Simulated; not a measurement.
**Ti: two normal modes frozen in**

Aim: map the energy of Ti (P6_3/mmc, No. 194; 4 atoms in the cell) over two coordinates, and find its wells, ridges and stiffness.

Method: DFT PBE, scalar-relativistic, plane waves, PAW.

1 further run of the same task is left out (set aside as unsound or not needed).

**What was measured.**

“Impact of oxygen ordering on titanium lattice parameters”, 2024, arxiv:2402.07147 reports, for a bulk crystal of Ti at 298 K: lattice constant a 2.9536 ± 0.0001 Å; lattice constant c 4.685 ± 0.0001 Å.

The results are compared with them further down.

## (1) The starting structure

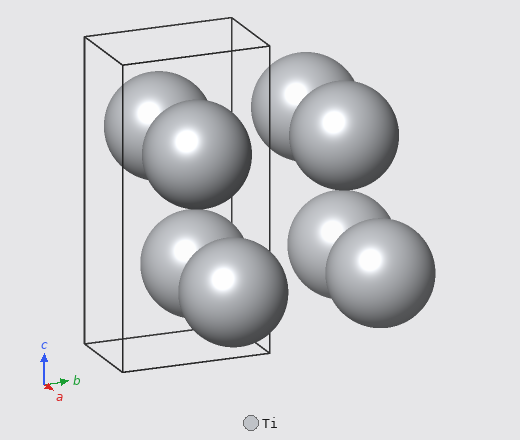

Start, viewed slightly off an axis; titanium light grey. 2×2×1 cells are drawn.

Structure file:

```
CELL_PARAMETERS angstrom
2.95000 0.00000 0.00000
-1.47500 2.55477 0.00000
0.00000 0.00000 4.68600
ATOMIC_POSITIONS crystal
Ti 0.33333 0.66667 0.25000
Ti 0.66667 0.33333 0.75000
```

Source of the structure: the Crystallography Open Database.

## (2) Probe: one point at the start

The input, input.yaml:

```yaml
crystal:
  lattice:
    - [2.9499978604, 0.0, 0.0]
    - [-1.4749989302, 2.5547730882, 0.0]
    - [0.0, 0.0, 4.686]
  atoms:
    - { symbol: Ti, position: [0.3333333333, 0.6666666667, 0.25] }
    - { symbol: Ti, position: [0.6666666667, 0.3333333333, 0.75] }
basis:
  ecutwfc: 520.0
kpoints:
  mp_grid: { grid: [9, 9, 4] }
hamiltonian:
  xc: pbe
  pseudopotentials: { kind: paw, paw: { folder: soft_1 } }
scf:
  occupations: { method: gaussian, width: 0.1 }
output:
  forces: true
  stress: true
  eigenvalues: true
```

On the command line:

```
$ dft run input.yaml --threads 4 --pin off --max-ram 8192MiB --backend cpu --events-out ev --progress --plain --runs-dir out
```

The log of the run, cut to the lines that bear on the results:

```text
Warning: RAYON_NUM_THREADS=4 ignored (pool sized by the plan → 4); use --threads N
[...]
Pseudopotentials: kind: paw
Pseudopotential: Ti, paw, valence charge 12, recommended cutoff 420 eV (normal), <dir>
Functional definition: PBE
[...]
Crystal: 2 atoms, lattice volume = 35.316 Å³
Basis set: ecut = 520 eV, 965 PW (Γ), exchange–correlation on 48×48×72 points (8 copies of the dense FFT grid, shifted against one another)
Bands: 16, of which v1, the nominal top of the filled ones, is band 12 counted from 1 (11 counted from 0)
Symmetry: 24 space group operations
Space group: P63/mmc (ITA 194), of the structure as read, at distance tolerance 3.3e-5 Å
k-points: 36 of 324
[...]
SCF converged after 6 iterations
Free energy (F): -4999.350925 eV
[...]
E sigma→0 (E₀):  -4999.346698 eV
Entropy (-TS):   -0.008456 eV (-4.228 meV/atom)
Fermi energy:    13.011880 eV
[...]
--- Forces (eV/Å), atoms counted from 1 ---
  atom   1  Ti     0.00000000    -0.00000000     0.00000000
  atom   2  Ti     0.00000000     0.00000000     0.00000000
[...]
--- Stress (GPa, compression-positive) ---
       -1.357753      -0.000000       0.000000
       -0.000000      -1.357753       0.000000
        0.000000       0.000000      -2.761435
  P = ⅓ Tr σ = -1.8256 GPa (-18.256 kbar)
--- Band table (eV; the first three rows and the last of 36) ---
  k-point 0: bands = ["-43.8047", "-43.6771", "-20.3914", "-19.7795", "-19.7795", "-19.7205", "-19.6847", "-19.6847", "6.8874", "10.3880", "13.7244", "13.8069", "13.8069", "13.8942", "14.2899", "14.2899"]
[...]
```

It took 0.5 s on 4 threads of Arm Neoverse V1, shared host; peak memory 0.31 GiB.

From the probe: pressure -1.8 GPa, largest force 0.00 eV/Å, gap on this mesh none (metal). The gap decides the next run's mesh: 18×18×10 points.

## (3) Relaxing cell and atoms

Changes to input.yaml since step 2:

```diff
@@ -11,3 +11,3 @@
 kpoints:
-  mp_grid: { grid: [9, 9, 4] }
+  mp_grid: { grid: [18, 18, 10] }
 hamiltonian:
@@ -21 +21,6 @@
   eigenvalues: true
+relax:
+  adjacent_minimum: "off"
+  f_tol: 0.005
+  max_steps: 80
+  cell: { stress_tol: 0.05 }
```

On the command line:

```
$ dft run input.yaml --threads 4 --pin off --max-ram 8192MiB --backend cpu --events-out ev --progress --plain --runs-dir out
```

The log of the run:

```text
Warning: RAYON_NUM_THREADS=4 ignored (pool sized by the plan → 4); use --threads N
Engine: dft, aarch64-unknown-linux-gnu
[... 3 set-up lines as earlier in the session ...]
  parameter kappa = 0.804
  parameter beta = 0.06672455060314922
  exchange = pbe_x(kappa = kappa, mu = beta*pi^2/3)
  correlation = pbe_c(beta = beta)
Crystal: 2 atoms, lattice volume = 35.316 Å³
Basis set: ecut = 520 eV, 965 PW (Γ), exchange–correlation on 48×48×72 points (8 copies of the dense FFT grid, shifted against one another)
Bands: 16, of which v1, the nominal top of the filled ones, is band 12 counted from 1 (11 counted from 0)
[... 2 set-up lines as earlier in the session ...]
k-points: 222 of 3240
Non-local potential: Ti, projectors of the file, l = 0: 3, l = 1: 2, l = 2: 3, l = 3: 1
PAW form: soft (Blöchl's): semilocal exchange-correlation on the pseudo side does not see the compensation charge
PAW one-centre angular grid: Ti, 590 points (default); XC on 64 Gauss nodes
Initial density: superposition of atomic densities (chi_scale 0.1, normalization cell)
Initial wavefunctions: pseudopotential atomic-orbital guess
Functional: x = pbe(κ = 0.804, μ = 0.2195149727645171), c = pbe(β = 0.06672455060314922)
SCF iter   1: F=—  HF=-4999.741917 eV  |F-HF|=—  |Δ(HF+E_count)|=         —  Δρ=5.90e-2  dr2=1.29e0  ethr=3.10e-3  ⟨swp⟩=3.6  Hψ=13900  notcnv=0
preconditioner: auto → none  [metal: Δε(μ)=0.016 eV  Ē_g=3.096 eV  σ=0.100 eV  W_gap=0.09  n_scr=8 (ndim 8)  ℏωp=17.7 eV  f_vac=0.000  D(μ)=1.64/eV (n_scr^D=22)  sad-step TF]
SCF iter   2: F=—  HF=-4999.441478 eV  |F-HF|=—  |Δ(HF+E_count)|=   3.00e-1  Δρ=2.97e-2  dr2=3.49e-1  ethr=3.10e-3  ⟨swp⟩=2.5  Hψ=7092  notcnv=0  defer=12
SCF iter   3: F=—  HF=-4999.341491 eV  |F-HF|=—  |Δ(HF+E_count)|=   1.00e-1  Δρ=1.81e-3  dr2=7.59e-4  ethr=1.45e-3  ⟨swp⟩=2.2  Hψ=5453  notcnv=0  defer=12
SCF iter   4: F=—  HF=-4999.342518 eV  |F-HF|=—  |Δ(HF+E_count)|=   1.03e-3  Δρ=4.37e-4  dr2=4.45e-5  ethr=3.16e-6  ⟨swp⟩=2.0  Hψ=6682  notcnv=0  defer=12
SCF iter   5: F=—  HF=-4999.342500 eV  |F-HF|=—  |Δ(HF+E_count)|=   1.83e-5  Δρ=5.58e-5  dr2=9.36e-7  ethr=1.86e-7  ⟨swp⟩=2.9  Hψ=6132  notcnv=0  defer=12
SCF iter   6: F=-4999.342500 eV  HF=-4999.342500 eV  |F-HF|=1.21e-8  |Δ(HF+E_count)|=   3.29e-7  Δρ=8.69e-6  dr2=1.71e-8  ethr=4.17e-10  ⟨swp⟩=5.2  Hψ=15173  notcnv=0
SCF 1 converged in 6 iterations: F = -4999.342500 eV  dr2 = 1.71e-8
relax step   1: F+E_penalty+E_count = -4999.34249953 eV  Δ(F+E_penalty+E_count) = +0.000e0 eV  max|allowed force component| = 2.035e-16 eV/Å  Δτ_max = 0.0000 Å  P = -1.696 GPa  Ω = 35.316 Å³  (6 SCF iters, dr2 threshold 1.00e-7 eV, accepted)
Crystal: 2 atoms, lattice volume = 34.104 Å³
Basis set: ecut = 520 eV, 929 PW (Γ), exchange–correlation on 48×48×72 points (8 copies of the dense FFT grid, shifted against one another)
Initial density: handed on by an earlier stage of this run
Initial wavefunctions: those handed on with the density
iter 1 solved again at ethr=2.93e-6 eV; its pass at ethr=3.10e-3 eV (dr2=7.03e-4 eV) is discarded
SCF iter   1: F=—  HF=-4999.341156 eV  |F-HF|=—  |Δ(HF+E_count)|=         —  Δρ=1.39e-3  dr2=6.86e-4  ethr=2.93e-6  ⟨swp⟩=1.2  Hψ=22985  notcnv=0
preconditioner: auto → none  [metal: Δε(μ)=0.024 eV  Ē_g=2.878 eV  σ=0.100 eV  W_gap=0.13  n_scr=8 (ndim 8)  ℏωp=18.0 eV  f_vac=0.000  D(μ)=1.82/eV (n_scr^D=22)]
SCF iter   2: F=—  HF=-4999.341086 eV  |F-HF|=—  |Δ(HF+E_count)|=   7.03e-5  Δρ=5.35e-4  dr2=4.00e-5  ethr=2.86e-6  ⟨swp⟩=3.0  Hψ=6469  notcnv=0
SCF iter   3: F=—  HF=-4999.341119 eV  |F-HF|=—  |Δ(HF+E_count)|=   3.32e-5  Δρ=1.86e-4  dr2=4.82e-6  ethr=1.67e-7  ⟨swp⟩=2.0  Hψ=4055  notcnv=0
iter 4 did not close the SCF: its close was put off for the readings that it lacked (scf_convergence_deferred on its scf_iter line)
SCF iter   4: F=-4999.341129 eV  HF=-4999.341129 eV  |F-HF|=2.87e-8  |Δ(HF+E_count)|=   9.71e-6  Δρ=1.37e-5  dr2=6.22e-8  ethr=2.01e-8  ⟨swp⟩=2.0  Hψ=4448  notcnv=0
iter 5 did not close the SCF: its close was put off for the readings that it lacked (scf_convergence_deferred on its scf_iter line)
SCF iter   5: F=-4999.341129 eV  HF=-4999.341129 eV  |F-HF|=4.50e-10  |Δ(HF+E_count)|=   1.04e-8  Δρ=1.86e-6  dr2=6.45e-10  ethr=2.59e-10  ⟨swp⟩=2.0  Hψ=4337  notcnv=0
SCF iter   6: F=-4999.341129 eV  HF=-4999.341129 eV  |F-HF|=3.64e-12  |Δ(HF+E_count)|=  2.89e-10  Δρ=2.23e-7  dr2=4.13e-12  ethr=2.69e-12  ⟨swp⟩=1.0  Hψ=10627  notcnv=0
SCF 2 converged in 6 iterations: F = -4999.341129 eV  dr2 = 4.13e-12
relax step   2: F+E_penalty+E_count = -4999.34112901 eV  Δ(F+E_penalty+E_count) = +1.371e-3 eV  max|allowed force component| = 2.961e-16 eV/Å  Δτ_max = 0.0000 Å  P = +2.258 GPa  Ω = 34.104 Å³  energy of the carried Pulay correction = +2.270e-4 eV  (6 SCF iters, dr2 threshold 2.00e-7 eV, rejected (line search))
Crystal: 2 atoms, lattice volume = 34.808 Å³
iter 1 solved again at ethr=9.12e-7 eV; its pass at ethr=3.10e-3 eV (dr2=2.19e-4 eV) is discarded
SCF iter   1: F=—  HF=-4999.345641 eV  |F-HF|=—  |Δ(HF+E_count)|=         —  Δρ=7.99e-4  dr2=2.32e-4  ethr=9.12e-7  ⟨swp⟩=1.1  Hψ=23269  notcnv=0
preconditioner: auto → none  [metal: Δε(μ)=0.020 eV  Ē_g=2.816 eV  σ=0.100 eV  W_gap=0.11  n_scr=8 (ndim 8)  ℏωp=17.8 eV  f_vac=0.000  D(μ)=1.88/eV (n_scr^D=22)]
SCF iter   2: F=—  HF=-4999.345621 eV  |F-HF|=—  |Δ(HF+E_count)|=   1.96e-5  Δρ=3.14e-4  dr2=1.40e-5  ethr=9.12e-7  ⟨swp⟩=3.0  Hψ=6493  notcnv=0
SCF iter   3: F=—  HF=-4999.345618 eV  |F-HF|=—  |Δ(HF+E_count)|=   2.75e-6  Δρ=1.08e-4  dr2=1.67e-6  ethr=5.85e-8  ⟨swp⟩=1.9  Hψ=4050  notcnv=0
SCF iter   4: F=—  HF=-4999.345621 eV  |F-HF|=—  |Δ(HF+E_count)|=   2.35e-6  Δρ=8.15e-6  dr2=2.23e-8  ethr=6.95e-9  ⟨swp⟩=2.0  Hψ=4447  notcnv=0
SCF iter   5: F=—  HF=-4999.345621 eV  |F-HF|=—  |Δ(HF+E_count)|=   3.79e-9  Δρ=1.21e-6  dr2=2.77e-10  ethr=9.30e-11  ⟨swp⟩=2.0  Hψ=4331  notcnv=0
SCF iter   6: F=-4999.345621 eV  HF=-4999.345621 eV  |F-HF|=1.82e-12  |Δ(HF+E_count)|=  1.27e-10  Δρ=1.39e-7  dr2=1.71e-12  ethr=1.00e-12  ⟨swp⟩=5.0  Hψ=14211  notcnv=0
SCF 3 converged in 6 iterations: F = -4999.345621 eV  dr2 = 1.71e-12
relax step   3: F+E_penalty+E_count = -4999.34562063 eV  Δ(F+E_penalty+E_count) = -3.121e-3 eV  max|allowed force component| = 2.591e-16 eV/Å  Δτ_max = 0.0000 Å  P = -0.113 GPa  Ω = 34.808 Å³  energy of the carried Pulay correction = +9.411e-5 eV  (6 SCF iters, accepted)
Crystal: 2 atoms, lattice volume = 34.771 Å³
iter 1 solved again at ethr=2.86e-9 eV; its pass at ethr=3.10e-3 eV (dr2=6.87e-7 eV) is discarded
SCF iter   1: F=—  HF=-4999.345671 eV  |F-HF|=—  |Δ(HF+E_count)|=         —  Δρ=5.51e-5  dr2=9.26e-7  ethr=2.86e-9  ⟨swp⟩=2.1  Hψ=22911  notcnv=0
preconditioner: auto → none  [metal: Δε(μ)=0.025 eV  Ē_g=2.824 eV  σ=0.100 eV  W_gap=0.14  n_scr=8 (ndim 8)  ℏωp=17.8 eV  f_vac=0.000  D(μ)=1.87/eV (n_scr^D=22)]
iter 2 did not close the SCF: its close was put off for the readings that it lacked (scf_convergence_deferred on its scf_iter line)
SCF iter   2: F=-4999.345653 eV  HF=-4999.345653 eV  |F-HF|=5.93e-8  |Δ(HF+E_count)|=   1.73e-5  Δρ=2.29e-5  dr2=6.94e-8  ethr=2.86e-9  ⟨swp⟩=3.0  Hψ=6535  notcnv=0
iter 3 did not close the SCF: its close was put off for the readings that it lacked (scf_convergence_deferred on its scf_iter line)
SCF iter   3: F=-4999.345653 eV  HF=-4999.345653 eV  |F-HF|=8.51e-9  |Δ(HF+E_count)|=   5.54e-8  Δρ=6.98e-6  dr2=6.11e-9  ethr=2.89e-10  ⟨swp⟩=2.0  Hψ=4249  notcnv=0
iter 4 did not close the SCF: its close was put off for the readings that it lacked (scf_convergence_deferred on its scf_iter line)
SCF iter   4: F=-4999.345653 eV  HF=-4999.345653 eV  |F-HF|=9.09e-13  |Δ(HF+E_count)|=   9.63e-9  Δρ=6.00e-7  dr2=9.38e-11  ethr=2.55e-11  ⟨swp⟩=2.0  Hψ=4456  notcnv=0
iter 5 did not close the SCF: its close was put off for the readings that it lacked (scf_convergence_deferred on its scf_iter line)
SCF iter   5: F=-4999.345653 eV  HF=-4999.345653 eV  |F-HF|=3.64e-12  |Δ(HF+E_count)|=  2.18e-11  Δρ=8.62e-8  dr2=1.74e-12  ethr=1.00e-12  ⟨swp⟩=1.4  Hψ=3783  notcnv=0
SCF iter   6: F=-4999.345653 eV  HF=-4999.345653 eV  |F-HF|=0.00e0  |Δ(HF+E_count)|=  9.09e-13  Δρ=1.04e-8  dr2=1.20e-14  ethr=1.00e-12  ⟨swp⟩=1.0  Hψ=8064  notcnv=0
SCF 4 converged in 6 iterations: F = -4999.345653 eV  dr2 = 1.20e-14
relax step   4: F+E_penalty+E_count = -4999.34565337 eV  Δ(F+E_penalty+E_count) = -3.275e-5 eV  max|allowed force component| = 3.516e-16 eV/Å  Δτ_max = 0.0000 Å  P = +0.009 GPa  Ω = 34.771 Å³  energy of the carried Pulay correction = +1.010e-4 eV  (6 SCF iters, dr2 threshold 1.19e-7 eV, accepted)
Initial wavefunctions: pseudopotential atomic-orbital guess (no wavefunctions were taken with the density)
iter 1 solved again at ethr=8.20e-10 eV; its pass at ethr=3.10e-3 eV (dr2=1.97e-7 eV) is discarded
SCF iter   1: F=—  HF=-4999.345573 eV  |F-HF|=—  |Δ(HF+E_count)|=         —  Δρ=9.78e-6  dr2=2.85e-9  ethr=8.20e-10  ⟨swp⟩=2.9  Hψ=24676  notcnv=0
preconditioner: auto → none  [metal: Δε(μ)=0.025 eV  Ē_g=2.823 eV  σ=0.100 eV  W_gap=0.14  n_scr=8 (ndim 8)  ℏωp=17.8 eV  f_vac=0.000  D(μ)=1.87/eV (n_scr^D=22)]
SCF iter   2: F=—  HF=-4999.345556 eV  |F-HF|=—  |Δ(HF+E_count)|=   1.72e-5  Δρ=5.00e-6  dr2=7.89e-10  ethr=1.19e-11  ⟨swp⟩=2.0  Hψ=6228  notcnv=0
iter 3 did not close the SCF: its close was put off for the readings that it lacked (scf_convergence_deferred on its scf_iter line)
SCF iter   3: F=-4999.345556 eV  HF=-4999.345556 eV  |F-HF|=1.91e-11  |Δ(HF+E_count)|=   7.73e-9  Δρ=4.09e-7  dr2=1.93e-11  ethr=3.29e-12  ⟨swp⟩=2.0  Hψ=6230  notcnv=0
iter 4 did not close the SCF: its close was put off for the readings that it lacked (scf_convergence_deferred on its scf_iter line)
SCF iter   4: F=-4999.345556 eV  HF=-4999.345556 eV  |F-HF|=1.82e-12  |Δ(HF+E_count)|=  2.09e-11  Δρ=8.68e-8  dr2=7.03e-13  ethr=1.00e-12  ⟨swp⟩=1.0  Hψ=3552  notcnv=0
iter 5 did not close the SCF: its close was put off for the readings that it lacked (scf_convergence_deferred on its scf_iter line)
SCF iter   5: F=-4999.345556 eV  HF=-4999.345556 eV  |F-HF|=9.09e-13  |Δ(HF+E_count)|=  1.82e-12  Δρ=1.51e-8  dr2=2.50e-14  ethr=1.00e-12  ⟨swp⟩=1.0  Hψ=3552  notcnv=0
iter 6 did not close the SCF: its close was put off for the readings that it lacked (scf_convergence_deferred on its scf_iter line)
SCF iter   6: F=-4999.345556 eV  HF=-4999.345556 eV  |F-HF|=1.82e-12  |Δ(HF+E_count)|=    0.00e0  Δρ=5.31e-9  dr2=8.23e-15  ethr=1.00e-12  ⟨swp⟩=1.0  Hψ=3552  notcnv=0
SCF iter   7: F=-4999.345556 eV  HF=-4999.345556 eV  |F-HF|=9.09e-13  |Δ(HF+E_count)|=    0.00e0  Δρ=1.11e-9  dr2=1.26e-16  ethr=1.00e-12  ⟨swp⟩=2.0  Hψ=10544  notcnv=0
SCF 5 converged in 7 iterations: F = -4999.345556 eV  dr2 = 1.26e-16
relax step   5: F+E_penalty+E_count = -4999.34555585 eV  Δ(F+E_penalty+E_count) = +9.753e-5 eV  max|allowed force component| = 3.423e-16 eV/Å  Δτ_max = 0.0000 Å  P = +0.007 GPa  Ω = 34.771 Å³  stress off target by 2.32e-2 GPa  SCF on the basis re-selected at this cell (its energy is not comparable with the rows above)  (7 SCF iters)
basis re-selected at this cell: Δ(F+E_penalty+E_count) = +9.753e-5 eV, ΔP = -0.002 GPa vs the last step (what re-selecting the basis moved, of the pressure what is left beyond the Pulay correction that the steps carried, after the strain that the cell walked since its last selection, with what the two solves' SCF thresholds leave and, on support functions, any second-order correction that the steps lacked; it is no measure of the basis error at this ecutwfc). This SCF's stress stands 2.32e-2 GPa from its target on what of the cell is left free (relax.cell.stress_tol is 5.00e-2 GPa) and its largest allowed force component is 3.42e-16 eV/Å (relax.f_tol is 5.00e-3 eV/Å): within both
SCF converged after 7 iterations
Free energy (F): -4999.345556 eV
Harris-Foulkes:  -4999.345556 eV  (|F-HF|=9.09e-13)
Internal energy: -4999.336182 eV  (E = F + TS)
E sigma→0 (E₀):  -4999.340869 eV
Entropy (-TS):   -0.009374 eV (-4.687 meV/atom)
Fermi energy:    13.286578 eV
--- Per-component energies (eV) ---
  E_band       = -317.510931
  E_kinetic    = 562.100729
  E_local      = -1746.752933  (includes V_loc(G=0)·N_el)
  E_nonlocal   = 120.867227
  E_hartree    = 692.465726
  E_xc         = -232.301465
  E_vxc        = -290.880885  (∫ρ·V_xc dr)
  E_paw        = -2084.299055  (= ΣΔE_a)
  E_vpaw       = -347.776463  (= ΣTr[D̂ρ^β])
  E_aug_tail   = -0.000058  (compensation charges beyond the density's cutoff)
  E_ewald      = -2311.416353
  E_smearing   = -0.009374  (= −TS)
  E_closure    = 0.000000  (closes the sum)
  Σ components = -4999.345556   (vs F -4999.345556, Δ=0.00e0)
--- Forces (eV/Å), atoms counted from 1 ---
  atom   1  Ti    -0.00000000    -0.00000000     0.00000000
  atom   2  Ti     0.00000000     0.00000000     0.00000000
  max |Σ_I F_I| component: 3.70e-17 eV/Å
--- Stress (GPa, compression-positive) ---
        0.022823       0.000000       0.000000
       -0.000000       0.022823       0.000000
        0.000000       0.000000      -0.023191
  P = ⅓ Tr σ = 0.0075 GPa (0.075 kbar)
--- Band table (eV; the first three rows and the last of 222) ---
  k-point 0: bands = ["-43.5402", "-43.4023", "-20.1481", "-19.5049", "-19.5049", "-19.4376", "-19.4036", "-19.4036", "7.0946", "10.5940", "14.0389", "14.0513", "14.0513", "14.1694", "14.5517", "14.5517"]
  k-point 1: bands = ["-43.5369", "-43.4058", "-20.1314", "-19.5024", "-19.5024", "-19.4557", "-19.4061", "-19.4061", "7.1791", "10.5520", "13.8916", "14.0082", "14.0082", "14.1222", "14.5047", "14.5047"]
  k-point 2: bands = ["-43.5272", "-43.4157", "-20.0827", "-19.5080", "-19.4953", "-19.4953", "-19.4133", "-19.4133", "7.4278", "10.3955", "13.5741", "13.9308", "13.9308", "13.9881", "14.3823", "14.3823"]
  k-point 221: bands = ["-43.3908", "-43.3908", "-19.9604", "-19.9604", "-19.7744", "-19.7744", "-19.5319", "-19.5319", "12.0312", "12.0312", "12.2031", "12.2031", "13.0528", "13.0528", "14.9571", "14.9571"]
--- Relaxed structure (4 steps of the walk, 3 accepted, 1 SCFs on fresh bases) ---
  F+E_penalty+E_count = -4999.34555585 eV   max|allowed force component| = 3.423e-16 eV/Å   (the final SCF, on the basis selected at the relaxed cell)
  cell:  # Å, volume = 34.7708 Å³
    - [2.9382568836026923, 3.154246728358445e-36, 0.0]
    - [-1.4691284418013462, 2.5446051040444275, 0.0]
    - [0.0, 0.0, 4.650557301538158]
  atoms:
    - { symbol: Ti, position: [0.3333333333333333, 0.6666666666666666, 0.24999999999999997] }
    - { symbol: Ti, position: [0.6666666666666666, 0.3333333333333333, 0.75] }
```

It took 11 s on 4 threads of Arm Neoverse V1, shared host; peak memory 0.47 GiB.

Step by step:

| step | energy from step 1 (eV/cell) | largest force component (eV/Å) | pressure (GPa) | volume (Å³) |
| --- | --- | --- | --- | --- |
| 1 | 0.0000 | 0.0000 | -1.70 | 35.32 |
| 2 | 0.0014 | 0.0000 | 2.26 | 34.10 |
| 3 | -0.0031 | 0.0000 | -0.11 | 34.81 |
| 4 | -0.0032 | 0.0000 | 0.01 | 34.77 |
| 5 | -0.0031 | 0.0000 | 0.01 | 34.77 |

Step 1 is the start. Step 5 repeats the geometry before it on a plane-wave basis chosen anew for that cell, so its energy need not be comparable with the rows above. Step 2 was tried and not accepted.

|  | before | after | change |
| --- | --- | --- | --- |
| a (Å) | 2.950 | 2.938 | -0.4 % |
| b (Å) | 2.950 | 2.938 | -0.4 % |
| c (Å) | 4.686 | 4.651 | -0.8 % |
| volume (Å³/atom) | 17.66 | 17.39 | -1.5 % |
| shortest distance (Å) | 2.897 | 2.878 | -0.6 % |
| space group (0.01 Å) | P6_3/mmc | P6_3/mmc | same |

The run keeps the 24 symmetry operations of the start, so it could not have lowered the symmetry.

(Continued in part 2 of 3.)
